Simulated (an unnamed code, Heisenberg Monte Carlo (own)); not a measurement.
## NiSe (Sederholmite): checking a spin model with pencil and paper

The couplings of NiSe (Sederholmite) come from one DFT run. What ordering temperature do they give in mean field, and can the program's values be reproduced by hand?

Calculated with the unnamed code; PBEsol with U = 4.8 eV on Ni d; plane-wave spin-polarised DFT, collinear, default PAW files, exchange couplings from one run's states.

In doubt: couplings from runs with rigid moments are approximate, which bears on exchange couplings and what follows from them.

## Step 1: Starting point

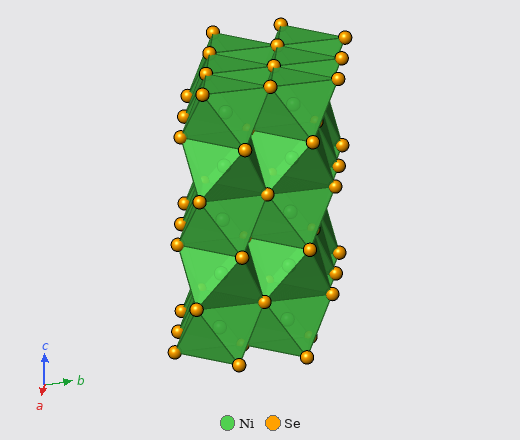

The starting structure, seen slightly off an axis (nickel green, selenium orange). 2×1×2 cells are drawn. Some periodic images of atoms are drawn too.

## Step 2: The couplings

The input, input.yaml:

```yaml
crystal:
  lattice:
    - [3.6613, 0.0, 0.0]
    - [-1.83065, 3.1707788109, 0.0]
    - [0.0, 0.0, 5.3562]
  atoms:
    - { symbol: Ni, position: [0.0, 0.0, 0.0], spin: 1.1 }
    - { symbol: Ni, position: [0.0, 0.0, 0.5], spin: -1.1 }
    - { symbol: Se, position: [0.3333333333, 0.6666666667, 0.25] }
    - { symbol: Se, position: [0.6666666667, 0.3333333333, 0.75] }
magnetization:
  spin_polarized: true
kpoints:
  mp_grid: { grid: [8, 8, 4] }
  band_path:
    path:
      - [0.0, 0.0, 0.0]
      - [0.5, 0.0, 0.0]
      - [0.3333333333, 0.3333333333, 0.0]
      - [0.0, 0.0, 0.0]
      - [0.0, 0.0, 0.5]
      - [0.5, 0.0, 0.5]
      - [0.3333333333, 0.3333333333, 0.5]
    npoints: 11
hamiltonian:
  xc: pbesol
  hubbard:
    sites: [{ species: Ni, l: d, u_eff: 4.8, starting_ns: occupation_matrices }]
scf:
  occupations: { method: fermi_dirac, width: 0.1 }
  lower_state_search: "off"
output:
  write_bands: true
  eigenstates:
    nscf_kmesh: { grid: [10, 10, 6] }
    top_band: c68
    exchange_couplings: { magnetic: [{ species: Ni }], moments: constrained }
checkpoint:
  read: ground.run
```

On the command line:

```sh
$ dft run input.yaml --threads 2 --pin off --max-ram 5120MiB --backend cpu --events-out ev --progress --plain --runs-dir out
```

Numbers of over 12 decimals in the logs are rounded to 6 here.

What it wrote:

```text
[...]
k-point 1 ↑: bands = [... 30 lower, 11.2992, 12.6928, 13.3001, 13.3001, 15.3129, 15.3129, 17.3854, 18.1634, ... 5 higher]
  k-point 2 ↑: bands = [... 30 lower, 11.0395, 11.3125, 13.7282, 13.7282, 15.2188, 15.2188, 18.3404, 18.4768, ... 5 higher]
  k-point 34 ↓: bands = [... 30 lower, 10.8110, 10.8455, 12.1010, 12.2360, 15.3723, 15.5784, 18.9632, 19.0177, ... 5 higher]
Occupation matrices written to <dir>
[key lines of the parts left out:]
SCF converged after 16 iterations
Magnetization: 0.0000 μB (34.0000 up, 34.0000 down)
Free energy (F): -22455.640134 eV
Fermi energy:    13.929470 eV
```

Wall time 20 min (2 threads of Arm Neoverse V1, shared host); peak memory 2.1 GiB; 39 min of CPU time.

This run about the antiferromagnetic state, at constrained moments, gave the couplings below. The convention is E = −Σ J_ij e_i·e_j over ordered pairs of unit vectors, so every pair counts twice and J > 0 favours parallel moments. The Ni atoms that carry the moments see the same couplings, so one of them stands for all; s is +1 for neighbours whose moment is parallel in this state and −1 for opposed ones.

```
distance (Å)  neighbours z   s  J (meV)
        2.68             2  -1    -5.47
        3.66             6  +1     1.33
        4.54            12  -1    -5.89
        5.36             2  +1    -0.49
        6.34             6  +1   -0.131
        6.49            12  +1     0.62
        6.88            12  -1  -0.0804
        7.32             6  +1    -0.25
        7.80            12  -1  -0.0723
        8.03             2  -1   -0.304
        8.30             6  +1     0.49
        8.30             6  +1    -2.48
        8.83            12  -1   -0.049
        9.07            12  +1    0.415
```

Shells beyond 9.07 Å are left out: from this cut on the running sum stays, over the next shells, within 2.5 % of the sum out to 11.0 Å, so closeness to the program's value is partly built in; the exercise shows the formula.

## Step 3: Mean-field temperature

In mean field each spin sees h = 2 J₀ m along its own direction, with J₀ = Σ z s J (the 2 comes from counting each pair twice). For classical unit spins m = coth x − 1/x with x = h/k_BT, which is x/3 for small x, so order sets in at k_BT = 2 J₀/3.

| distance (Å) | z × s × J | term (meV) | running J₀ (meV) | 2 J₀/3k_B (K) |
| --- | --- | --- | --- | --- |
| 2.68 | 2 × (-1) × (-5.47) | 10.9 | 10.9 | 84.6 |
| 3.66 | 6 × (+1) × (1.33) | 7.98 | 18.9 | 146 |
| 4.54 | 12 × (-1) × (-5.89) | 70.7 | 89.6 | 693 |
| 5.36 | 2 × (+1) × (-0.49) | -0.98 | 88.6 | 686 |
| 6.34 | 6 × (+1) × (-0.131) | -0.786 | 87.8 | 680 |
| 6.49 | 12 × (+1) × (0.62) | 7.44 | 95.3 | 737 |
| 6.88 | 12 × (-1) × (-0.0804) | 0.965 | 96.2 | 745 |
| 7.32 | 6 × (+1) × (-0.25) | -1.5 | 94.7 | 733 |
| 7.80 | 12 × (-1) × (-0.0723) | 0.868 | 95.6 | 740 |
| 8.03 | 2 × (-1) × (-0.304) | 0.608 | 96.2 | 744 |
| 8.30 | 6 × (+1) × (0.49) | 2.94 | 99.2 | 767 |
| 8.30 | 6 × (+1) × (-2.48) | -14.9 | 84.3 | 652 |
| 8.83 | 12 × (-1) × (-0.049) | 0.588 | 84.9 | 657 |
| 9.07 | 12 × (+1) × (0.415) | 4.98 | 89.8 | 695 |

With k_B = 0.08617 meV/K: T = 2 × 89.84 / (3 × 0.08617) = 695 K. The program, summing all shells, gives 698 K.

## Step 4: Energies of other orders

The energy of a collinear order is −Σ z s J a spin, with the signs s of that order. Summed by program over every pair out to 11.0 Å, against the free energies of self-consistent runs at a smearing of 0.1 eV (meV a magnetic atom, above «antiferro +−»; q in fractions of the reciprocal vectors of the smallest cell):

| typed order | from the couplings | self-consistent | largest moment (μB) |
| --- | --- | --- | --- |
| antiferro q=(0,1/2,0) +−+− | 74.8 | 79.1 | 1.02 |
| antiferro q=(0,0,1/2) +−+− | 83.6 | 105 | 1.10 |
| antiferro q=(0,1/2,1/2) +−+− | 98.0 | 112 | 1.03 |
| antiferro q=(0,1/2,0) +−−+ | 99.2 | 131 | 1.01 |

## Step 5: Results

| Quantity | Value |
| --- | --- |
| J₀ from the table | 89.8 meV |
| mean-field temperature by hand | 695 K |
| mean-field temperature of the program | 698 K |

In words: The table gives J₀ = 89.8 meV and a mean-field temperature of 695 K, 0.35 % from the program's value. Summed by distance, the neighbours at 4.54 Å support the order most, with 70.7 meV. The negative terms, 4 of 14, work against the order and lower J₀ by 18.1 meV together. The couplings miss the energies of the other orders by up to 25 %; leaving out the last 1 Å of pairs moves the sums by up to 1.03 meV. Fluctuations lower the estimate: 576 K by Tyablikov, 547 K by Monte Carlo (own code), smoothed heat-capacity peak and 602 K by its susceptibility peak, against 698 K in mean field.

**Limits.** Couplings at another state differ pair by pair by 32 % of their summed size (both at rigid moments); this tests the other formula, not the couplings tabled. In sibling runs with other settings (the kind of rotation and the Hubbard U; 6 of 6 at rigid moments) the mean-field temperature, where this order stays the lowest by its couplings, runs from 418 to 720 K. This exercise is set only for crystals whose listed pairs give the program's mean-field value within 4 %, so that agreement is no test of the method. Temperatures are for classical spins of fixed length. The cell is a database entry; whether it is the phase that this substance takes at low temperature was not checked, so the results belong to this structure alone. The program's own search for lower states was off in the run that this rests on. This state has no gap, for one spin at least. Whether the real crystal is a metal was not checked: correlation or a distortion that this level or cell lacks can open a gap in such compounds, and a U can create order in a metal.

[Logs and program files are shortened in this print: banners, set-up blocks, solver, clock and traceback lines can be left out without a mark of their own.]

[Logs are printed without paths, hosts, clocks, repeated set-up lines and the standing remarks that a program may print on its own settings, such as how far it seeks lower states.]

[Hosts, paths, dates, database ids (printed as entryN), source tags and the programs' standing remarks are cut or masked in the printed files.]

[Where a cell is said to come from a database of computed structures, the database is the Materials Project.]
